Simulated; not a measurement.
# C (Diamond) under uniaxial strain along [110]

How do the gap, the valleys and the masses of C (Diamond) change under stress along [110]? The cell was relaxed beforehand at this level; its volume lies 0.5 % under that of the starting entry.

Calculated with an electronic-structure code; DFT r2SCAN, scalar-relativistic, plane waves, PAW; PAW set soft_1.

## Step 1: Starting point

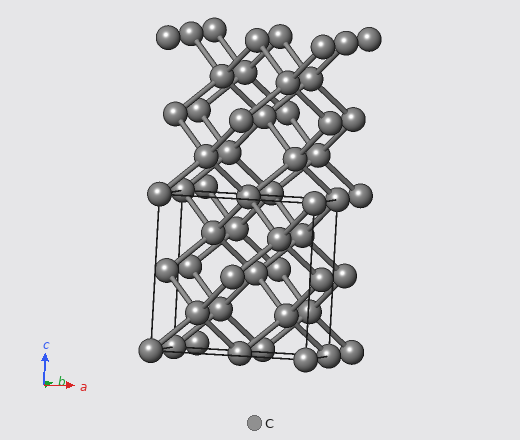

Start, viewed slightly off an axis; carbon grey. 1×2×2 cells are drawn. This picture shows the conventional cell, with its axes. Bonds to atoms that aren't drawn are left out. Some periodic images of atoms are drawn too.

As a file:

```cif
data_structure
_symmetry_space_group_name_H-M 'P 1'
_symmetry_Int_Tables_number 1
_cell_length_a 2.5175
_cell_length_b 2.5175
_cell_length_c 2.5175
_cell_angle_alpha 60.000
_cell_angle_beta 60.000
_cell_angle_gamma 60.000
_cell_volume 11.28
loop_
_atom_site_label
_atom_site_type_symbol
_atom_site_fract_x
_atom_site_fract_y
_atom_site_fract_z
_atom_site_occupancy
C1 C 0.50000 0.50000 0.50000 1
C2 C 0.75000 0.75000 0.75000 1
```

## Step 2: Tight relaxation

The runs that follow take small differences, which need a base closer to rest than an ordinary relaxation gives.

input.yaml reads:

```yaml
crystal:
  lattice:
    - [0.0, 1.7801444818, 1.7801444818]
    - [1.7801444818, 0.0, 1.7801444818]
    - [1.7801444818, 1.7801444818, 0.0]
  atoms:
    - { symbol: C, position: [0.5, 0.5, 0.5] }
    - { symbol: C, position: [0.75, 0.75, 0.75] }
kpoints:
  mp_grid: { grid: [8, 8, 8] }
hamiltonian:
  xc: r2scan
  pseudopotentials: { kind: paw, paw: { folder: soft_1 } }
scf:
  occupations: { method: fixed }
output:
  forces: true
  stress: true
  eigenvalues: true
relax:
  adjacent_minimum: "off"
  f_tol: 0.001
  max_steps: 60
  cell: { stress_tol: 0.01 }
```

Command:

```
$ dft run input.yaml --threads 4 --pin off --max-ram 9216MiB --backend cpu --events-out ev --progress --plain --runs-dir out
```

Numbers of over 12 decimals in the logs are rounded to 6 here.

The log of the run:

```text
Engine: dft, x86_64-unknown-linux-gnu
Pseudopotentials: kind: paw
Pseudopotential: C, paw, valence charge 4, recommended cutoff 500 eV (meta_gga), soft_1/C.paw
Functional definition: r2SCAN
  parameter k0 = 0.174
  parameter k1 = 0.065
  parameter a1 = 4.9479
  exchange = r2scan_x(k0 = k0, k1 = k1, a1 = a1)
  correlation = r2scan_c
Crystal: 2 atoms, lattice volume = 11.282 Å³
[...]
--- Relaxed structure (1 steps of the walk, 1 accepted, 1 SCFs on fresh bases) ---
  F+E_penalty+E_count = -503.10610069 eV   max|allowed force component| = 3.701e-17 eV/Å   (the final SCF, on the basis selected at the relaxed cell)
  cell:  # Å, volume = 11.2823 Å³
    - [0.0, 1.7801444818, 1.7801444818]
    - [1.7801444818, 0.0, 1.7801444818]
    - [1.7801444818, 1.7801444818, 0.0]
  atoms:
    - { symbol: C, position: [0.5, 0.5, 0.5] }
    - { symbol: C, position: [0.75, 0.75, 0.75] }
[key lines of the parts left out:]
SCF converged after 4 iterations
Free energy (F): -503.106101 eV
Fermi energy:    13.418162 eV
P = ⅓ Tr σ = 0.0031 GPa (0.031 kbar)
```

Wall time 1 s (4 threads of Intel Xeon at 2.70GHz, shared host); peak memory 0.31 GiB.

Little changed from the start: no atom moved by 0.005 Å and no cell edge by 0.1 %.

A gap read on the k-mesh alone can miss the band edges.

This step gave:

* free energy: -503.1061 eV
* pressure: 0.003071 GPa
* energy per atom: -251.5531 eV
* volume per atom: 5.641 Å³/atom
* VBM k: 0, 0, 0
* CBM k: 0, 0.375, 0.375
* gap on the ground-state mesh: 4.365 eV
* direct gap on the ground-state mesh: 5.893 eV

## Step 3: Cell, strain +0 %

A single point: the atoms stay put, and the electrons are solved self-consistently.

The unstrained member of the series.

input.yaml, the sections that differ from step 2:

```yaml
scf:
  occupations: { method: gaussian, width: 0.02 }
# crystal, kpoints, hamiltonian, output: as in step 2
# relax: removed
```

The log of the run:

```text
[...]
Crystal: 2 atoms, lattice volume = 11.282 Å³
Basis set: ecut = 500 eV, 283 PW (Γ), exchange–correlation on 80×80×80 points (64 copies of the dense FFT grid, shifted against one another)
Bands: 8, of which v1, the nominal top of the filled ones, is band 4 counted from 1 (3 counted from 0)
Symmetry: 48 space group operations
[...]
k-points: 29 of 512
[...]
Free energy (F): -503.106101 eV
[...]
Internal energy: -503.106101 eV  (E = F + TS)
E sigma→0 (E₀):  -503.106101 eV
Fermi energy:    15.600762 eV
[...]
--- Stress (GPa, compression-positive) ---
        0.003094       0.000000       0.000000
        0.000000       0.003094      -0.000000
       -0.000000       0.000000       0.003094
  P = ⅓ Tr σ = 0.0031 GPa (0.031 kbar)
--- Band table (eV; the first three rows and the last of 29) ---
[...]
[key lines of the parts left out:]
SCF converged after 6 iterations
```

Elapsed: 0.65 s, on 4 threads; peak memory 0.3 GiB.

The pressure is 0.00 GPa.

The run ends at a pressure of 0.00 GPa.

## Step 4: Band edges, strain +0 %

The curvature is taken from levels at small steps around each extremum, in 13 directions and at two step lengths.

input.yaml, the sections that differ from step 3:

```yaml
scf:
  occupations: { method: gaussian, width: 0.01 }
  n_extra_bands: 8
output:
  eigenvalues: true
  eigenstates:
    kpoints:
      - [0.0, 0.361855118, 0.361855118]
      - [0.0, 0.364121669, 0.364121669]
      - [0.00226655, 0.361855118, 0.364121669]
      - [0.00226655, 0.364121669, 0.361855118]
      - [0.001602693, 0.363457812, 0.365060505]
      - [-0.001602693, 0.363457812, 0.361855118]
      - [0.001602693, 0.365060505, 0.363457812]
      - [-0.001602693, 0.361855118, 0.363457812]
      [... 98 more points cut here ...]
checkpoint:
  read: start.run
  write: ck
  compress: false
  write_wavefunctions: false
  write_every: 100000
# crystal, kpoints, hamiltonian: as in step 3
```

The log of the run:

```text
[...]
Crystal: 2 atoms, lattice volume = 11.282 Å³
Basis set: ecut = 500 eV, 283 PW (Γ), exchange–correlation on 80×80×80 points (64 copies of the dense FFT grid, shifted against one another)
Bands: 12, of which v1, the nominal top of the filled ones, is band 4 counted from 1 (3 counted from 0)
Symmetry: 48 space group operations
[...]
k-points: 29 of 512
[...]
Fermi energy:    15.600783 eV
[...]
--- Band table (eV; the first three rows and the last of 29) ---
  k-point 0: bands = [-9.3372, 13.4182, 13.4182, 13.4182, 19.3114, 19.3114, 19.3114, 27.2753, ... 4 higher]
  k-point 1: bands = [-8.8844, 10.8322, 12.7210, 12.7210, 20.2291, 20.2291, 20.6755, 27.7325, ... 4 higher]
  k-point 2: bands = [-7.5407, 6.3991, 11.5549, 11.5549, 21.6578, 21.6578, 21.9517, 28.8934, ... 4 higher]
  k-point 28: bands = [0.5861, 0.5861, 4.6698, 4.6698, 24.7117, 24.7117, 26.3916, 26.3916, ... 4 higher]
[key lines of the parts left out:]
SCF converged after 2 iterations
Free energy (F): -503.106101 eV
```

Elapsed: 0.83 s, on 4 threads; peak memory 0.28 GiB.

Principal masses from central differences at 0.008 and 0.03 1/Å; none where several bands meet, where no mass tensor could be fitted or where the gap at the point is too small for a parabola. Band extrema:

| band | point | k1 | k2 | k3 | valleys in the zone | degeneracy | E - E_VBM (eV) | direct gap there (eV) | m1 (m_e) | m2 (m_e) | m3 (m_e) | DOS mass of one valley (m_e) | conductivity mass (m_e) | non-parabolicity (1/eV) |
| --- | --- | --- | --- | --- | --- | --- | --- | --- | --- | --- | --- | --- | --- | --- |
| conduction | Γ-X | 0 | 0.3619 | 0.3619 | 6 | 1 | 4.36 | 10.32 | 0.275 | 0.275 | 1.56 | 0.491 | 0.379 | - |
| valence | Γ | 0 | 0 | 0 | 1 | 3 | 0 | 5.893 | - | - | - | - | - | - |

The gap is 4.360 eV.

## Step 5: Cell, strain -0.5 %

The strain along the axis is imposed. The two axes across it are adjusted in a few runs until their stresses vanish, with the ions relaxed where symmetry leaves them free; the last run is shown.

input.yaml, the sections that differ from step 4:

```yaml
crystal:
  lattice:
    - [-0.004512432, 1.7757561914, 1.7811015171]
    - [1.7757561914, -0.004512432, 1.7811015171]
    - [1.7712437594, 1.7712437594, 0.0]
  atoms:
    - { symbol: C, position: [0.5, 0.5, 0.5] }
    - { symbol: C, position: [0.75, 0.75, 0.75] }
scf:
  occupations: { method: gaussian, width: 0.02 }
output:
  forces: true
  stress: true
  eigenvalues: true
relax:
  adjacent_minimum: "off"
  f_tol: 0.001
  max_steps: 60
# kpoints, hamiltonian: as in step 4
# checkpoint: removed
```

The log of the run:

```text
[...]
0.000000      -0.000000       0.000081
  P = ⅓ Tr σ = 2.0121 GPa (20.121 kbar)
--- Band table (eV; the first three rows and the last of 95) ---
[...]
--- Relaxed structure (4 steps of the walk, 4 accepted, 0 SCFs on fresh bases) ---
  F+E_penalty+E_count = -503.10504149 eV   max|allowed force component| = 2.793e-5 eV/Å
  atoms:
    - { symbol: C, position: [0.499957, 0.499957, 0.500043] }
    - { symbol: C, position: [0.750043, 0.750043, 0.749957] }
[key lines of the parts left out:]
SCF converged after 2 iterations
Free energy (F): -503.105041 eV
Fermi energy:    15.684643 eV
```

The job ended after 2.4 s (4 threads; peak memory 0.34 GiB).

No atom moved by 0.005 Å in the relaxation.

With a free strain of +0.01 % and +0.05 %, built into this cell, the stress on the free axes is gone.

## Step 6: Band edges, strain -0.5 %

input.yaml reads:

```yaml
crystal:
  lattice:
    - [-0.004512432, 1.7757561914, 1.7811015171]
    - [1.7757561914, -0.004512432, 1.7811015171]
    - [1.7712437594, 1.7712437594, 0.0]
  atoms:
    - { symbol: C, position: [0.4999574913, 0.4999574913, 0.5000425087] }
    - { symbol: C, position: [0.7500425087, 0.7500425087, 0.7499574913] }
kpoints:
  mp_grid: { grid: [8, 8, 8] }
hamiltonian:
  xc: r2scan
  pseudopotentials: { kind: paw, paw: { folder: soft_1 } }
scf:
  occupations: { method: gaussian, width: 0.01 }
  n_extra_bands: 8
output:
  eigenvalues: true
  eigenstates:
    kpoints:
      - [0.000549452, 0.361704646, 0.362254098]
      - [0.000543706, 0.363965609, 0.364509315]
      - [0.002810415, 0.361698901, 0.364509315]
      - [0.00281722, 0.363972415, 0.362254098]
      - [0.002144131, 0.363299326, 0.365443457]
      - [-0.001053353, 0.363307451, 0.362254098]
      - [0.002148944, 0.364906943, 0.363848777]
      - [-0.001058166, 0.361699834, 0.363848777]
      [... 151 more points cut here ...]
checkpoint:
  read: start.run
  write: ck
  compress: false
  write_wavefunctions: false
  write_every: 100000
```

The log of the run:

```text
[...]
Crystal: 2 atoms, lattice volume = 11.233 Å³
Basis set: ecut = 500 eV, 283 PW (Γ), exchange–correlation on 80×80×80 points (64 copies of the dense FFT grid, shifted against one another)
Bands: 12, of which v1, the nominal top of the filled ones, is band 4 counted from 1 (3 counted from 0)
Symmetry: 8 space group operations
[...]
k-points: 95 of 512
[...]
Fermi energy:    15.684691 eV
[...]
--- Band table (eV; the first three rows and the last of 95) ---
  k-point 0: bands = [-9.3181, 13.4660, 13.5089, 13.5205, 19.3153, 19.4297, 19.4668, 27.4626, ... 4 higher]
  k-point 1: bands = [-8.8622, 10.9280, 12.7745, 12.8024, 20.2514, 20.3675, 20.7850, 27.9190, ... 4 higher]
  k-point 2: bands = [-7.5092, 6.4860, 11.5876, 11.6304, 21.7061, 21.7946, 22.0364, 29.0613, ... 4 higher]
  k-point 94: bands = [-0.2106, -0.1512, 6.7620, 6.8719, 18.4848, 18.6980, 31.5249, 31.5439, ... 4 higher]
[key lines of the parts left out:]
SCF converged after 2 iterations
Free energy (F): -503.105041 eV
```

It took 1.1 s on 4 threads; peak memory 0.3 GiB.

Principal masses from central differences at 0.008 and 0.03 1/Å; none where several bands meet, where no mass tensor could be fitted or where the gap at the point is too small for a parabola; none for the valence maximum, since another band lies close below it and the curvature changes within a few kT or between the two step lengths. Band extrema:

| band | point | k1 | k2 | k3 | valleys in the zone | degeneracy | E - E_VBM (eV) | direct gap there (eV) | m1 (m_e) | m2 (m_e) | m3 (m_e) | DOS mass of one valley (m_e) | conductivity mass (m_e) | non-parabolicity (1/eV) |
| --- | --- | --- | --- | --- | --- | --- | --- | --- | --- | --- | --- | --- | --- | --- |
| conduction | Γ-X | 5.00e-4 | 0.3617 | 0.3623 | 4 | 1 | 4.323 | 10.34 | 0.275 | 0.275 | 1.56 | 0.491 | 0.379 | - |
| conduction | Γ-X | 0.3615 | 0.3615 | 0 | 2 | 1 | 4.396 | 10.32 | 0.264 | 0.288 | 1.59 | 0.494 | 0.38 | - |
| valence | Γ | 0 | 0 | 0 | 1 | 1 | 0 | 5.795 | - | - | - | - | - | - |

The gap is 4.323 eV, -36 meV against the first member of the series.

## Step 7: Cell, strain +0.5 %

input.yaml, the sections that differ from step 6:

```yaml
crystal:
  lattice:
    - [0.004512432, 1.7845327722, 1.7791874465]
    - [1.7845327722, 0.004512432, 1.7791874465]
    - [1.7890452042, 1.7890452042, 0.0]
  atoms:
    - { symbol: C, position: [0.5, 0.5, 0.5] }
    - { symbol: C, position: [0.75, 0.75, 0.75] }
scf:
  occupations: { method: gaussian, width: 0.02 }
output:
  forces: true
  stress: true
  eigenvalues: true
relax:
  adjacent_minimum: "off"
  f_tol: 0.001
  max_steps: 60
# kpoints, hamiltonian: as in step 6
# checkpoint: removed
```

The log of the run:

```text
[...]
Crystal: 2 atoms, lattice volume = 11.332 Å³
Basis set: ecut = 500 eV, 283 PW (Γ), exchange–correlation on 80×80×80 points (64 copies of the dense FFT grid, shifted against one another)
Bands: 8, of which v1, the nominal top of the filled ones, is band 4 counted from 1 (3 counted from 0)
Symmetry: 8 space group operations
[...]
k-points: 95 of 512
[...]
-0.000000       0.000000       0.012728
  P = ⅓ Tr σ = -1.9411 GPa (-19.411 kbar)
--- Band table (eV; the first three rows and the last of 95) ---
[...]
--- Relaxed structure (3 steps of the walk, 3 accepted, 0 SCFs on fresh bases) ---
  F+E_penalty+E_count = -503.10506883 eV   max|allowed force component| = 2.079e-5 eV/Å
  atoms:
    - { symbol: C, position: [0.500036, 0.500036, 0.499964] }
    - { symbol: C, position: [0.749964, 0.749964, 0.750036] }
[key lines of the parts left out:]
SCF converged after 2 iterations
Free energy (F): -503.105069 eV
Fermi energy:    15.504926 eV
```

It took 2.8 s on 4 threads; peak memory 0.34 GiB.

Hardly anything moved in the relaxation; the energy changed by under 0.2 meV an atom.

With a free strain of -0.01 % and -0.05 %, built into this cell, the stress on the free axes is gone.

## Step 8: Band edges, strain +0.5 %

input.yaml reads:

```yaml
crystal:
  lattice:
    - [0.004512432, 1.7845327722, 1.7791874465]
    - [1.7845327722, 0.004512432, 1.7791874465]
    - [1.7890452042, 1.7890452042, 0.0]
  atoms:
    - { symbol: C, position: [0.5000356899, 0.5000356899, 0.4999643101] }
    - { symbol: C, position: [0.7499643101, 0.7499643101, 0.7500356899] }
kpoints:
  mp_grid: { grid: [8, 8, 8] }
hamiltonian:
  xc: r2scan
  pseudopotentials: { kind: paw, paw: { folder: soft_1 } }
scf:
  occupations: { method: gaussian, width: 0.01 }
  n_extra_bands: 8
output:
  eigenvalues: true
  eigenstates:
    kpoints:
      - [-0.000551931, 0.360992151, 0.36044022]
      - [-0.000546186, 0.363264289, 0.362718103]
      - [0.001720207, 0.360997897, 0.362718103]
      - [0.001713401, 0.363257483, 0.36044022]
      - [0.001058776, 0.362602858, 0.363661633]
      - [-0.002154512, 0.362594733, 0.36044022]
      - [0.001053963, 0.364200627, 0.362050927]
      - [-0.0021497, 0.360996964, 0.362050927]
      [... 151 more points cut here ...]
checkpoint:
  read: start.run
  write: ck
  compress: false
  write_wavefunctions: false
  write_every: 100000
```

The log of the run:

```text
[...]
Crystal: 2 atoms, lattice volume = 11.332 Å³
Basis set: ecut = 500 eV, 283 PW (Γ), exchange–correlation on 80×80×80 points (64 copies of the dense FFT grid, shifted against one another)
Bands: 12, of which v1, the nominal top of the filled ones, is band 4 counted from 1 (3 counted from 0)
Symmetry: 8 space group operations
[...]
k-points: 95 of 512
[...]
Fermi energy:    15.504950 eV
[...]
--- Band table (eV; the first three rows and the last of 95) ---
  k-point 0: bands = [-9.3562, 13.3190, 13.3268, 13.3696, 19.1577, 19.1912, 19.3082, 27.0931, ... 4 higher]
  k-point 1: bands = [-8.9064, 10.7380, 12.6390, 12.6681, 20.0894, 20.2079, 20.5674, 27.5503, ... 4 higher]
  k-point 2: bands = [-7.5721, 6.3137, 11.4794, 11.5229, 21.5191, 21.6107, 21.8680, 28.7271, ... 4 higher]
  k-point 94: bands = [-0.2428, -0.1827, 6.5973, 6.7042, 18.2086, 18.4174, 31.2476, 31.2658, ... 4 higher]
[key lines of the parts left out:]
SCF converged after 2 iterations
Free energy (F): -503.105069 eV
```

Run time: 1.1 s. Hardware: 4 threads; peak memory 0.3 GiB.

Principal masses from central differences at 0.008 and 0.03 1/Å; none where several bands meet, where no mass tensor could be fitted or where the gap at the point is too small for a parabola. Band extrema:

| band | point | k1 | k2 | k3 | valleys in the zone | degeneracy | E - E_VBM (eV) | direct gap there (eV) | m1 (m_e) | m2 (m_e) | m3 (m_e) | DOS mass of one valley (m_e) | conductivity mass (m_e) | non-parabolicity (1/eV) |
| --- | --- | --- | --- | --- | --- | --- | --- | --- | --- | --- | --- | --- | --- | --- |
| conduction | Γ-X | -6.00e-4 | 0.361 | 0.3604 | 4 | 1 | 4.344 | 10.29 | 0.275 | 0.275 | 1.56 | 0.491 | 0.379 | - |
| conduction | Γ-X | 0.3622 | 0.3622 | 0 | 2 | 1 | 4.266 | 10.22 | 0.265 | 0.287 | 1.57 | 0.492 | 0.38 | - |
| valence | Γ | 0 | 0 | 0 | 1 | 1 | 0 | 5.788 | 0.269 | 0.283 | 0.478 | 0.331 | 0.321 | - |

The gap is 4.266 eV, -94 meV against the first member of the series.

## Step 9: Cell, strain -1 %

input.yaml, the sections that differ from step 8:

```yaml
crystal:
  lattice:
    - [-0.009024864, 1.771367901, 1.7820585525]
    - [1.771367901, -0.009024864, 1.7820585525]
    - [1.762343037, 1.762343037, 0.0]
  atoms:
    - { symbol: C, position: [0.5, 0.5, 0.5] }
    - { symbol: C, position: [0.75, 0.75, 0.75] }
scf:
  occupations: { method: gaussian, width: 0.02 }
output:
  forces: true
  stress: true
  eigenvalues: true
relax:
  adjacent_minimum: "off"
  f_tol: 0.001
  max_steps: 60
# kpoints, hamiltonian: as in step 8
# checkpoint: removed
```

The log of the run:

```text
[...]
Crystal: 2 atoms, lattice volume = 11.183 Å³
Basis set: ecut = 500 eV, 283 PW (Γ), exchange–correlation on 80×80×80 points (64 copies of the dense FFT grid, shifted against one another)
Bands: 8, of which v1, the nominal top of the filled ones, is band 4 counted from 1 (3 counted from 0)
Symmetry: 8 space group operations
[...]
k-points: 95 of 512
[...]
0.000000      -0.000000       0.002325
  P = ⅓ Tr σ = 4.0862 GPa (40.862 kbar)
--- Band table (eV; the first three rows and the last of 95) ---
[...]
--- Relaxed structure (4 steps of the walk, 4 accepted, 0 SCFs on fresh bases) ---
  F+E_penalty+E_count = -503.10182367 eV   max|allowed force component| = 6.919e-5 eV/Å
  atoms:
    - { symbol: C, position: [0.499908, 0.499908, 0.500092] }
    - { symbol: C, position: [0.750092, 0.750092, 0.749908] }
[key lines of the parts left out:]
SCF converged after 2 iterations
Free energy (F): -503.101824 eV
Fermi energy:    15.770707 eV
```

Run time: 2.8 s. Hardware: 4 threads; peak memory 0.34 GiB.

No atom moved by 0.005 Å in the relaxation.

With a free strain of +0.01 % and +0.11 %, built into this cell, the stress on the free axes is gone.

(Continued in part 2 of 3.)

[Launcher and loader lines and one remark on files are left out of these logs.]

[Logs are printed without paths, hosts, clocks, repeated set-up lines and the standing remarks that a program may print on its own settings, such as how far it seeks lower states.]

[Hosts, paths, dates, database ids (printed as entryN), source tags and the programs' standing remarks are cut or masked in the printed files.]
